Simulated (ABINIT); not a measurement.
# Sr: phonon dispersion

Strontium (Sr) in the cubic space group Fm3̄m, a = 5.783 Å. The plot shows phonons computed with LDA in ABINIT by density-functional perturbation theory on 4 × 4 × 4 wavevectors, at the computed lattice constants. The density of states beside it is slightly smoothed.

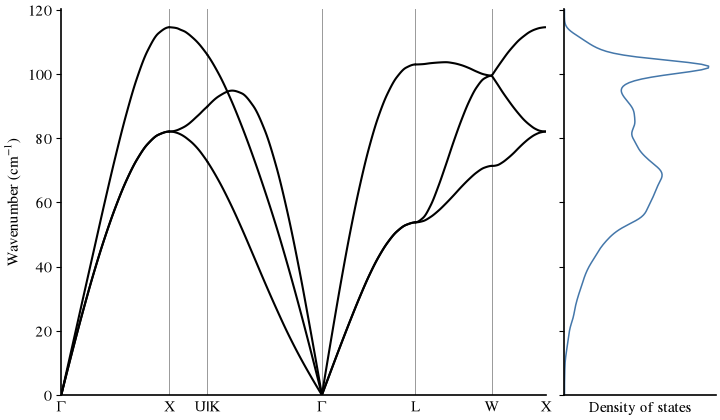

There is one atom in the primitive cell, so all three branches are acoustic. The highest frequency on these lines is 115 cm⁻¹, at X. The density of states peaks near 102 cm⁻¹; half of all modes lie below 74.0 cm⁻¹. Along Γ–X, for example, the two lowest branches coincide: they are the transverse acoustic pair, which reaches 82.1 cm⁻¹ at X. The slopes of the acoustic branches next to Γ give speeds of sound towards X of 2.3 km/s for the two transverse waves and 2.6 km/s for the longitudinal one.

Wall times in the study that this comes from, which may hold more runs than are used here (ABINIT, LDA, Sr, 1 atom, k-mesh 8×8×8, cutoff 28 Ha), on shared hosts:

| run | q-mesh | hardware | wall time |
| --- | --- | --- | --- |
| single point | – | 4 MPI ranks of Arm Neoverse V2 | 7.2 s |
| phonons by linear response | 4×4×4 | 4 MPI ranks of Arm Neoverse V2 | 18 min |
| phonon dispersion | 4×4×4 | 1 thread of Arm Neoverse V2 | 0.53 s |

Each time is that of one step. Some steps read the files of earlier runs, which need not all be listed here.
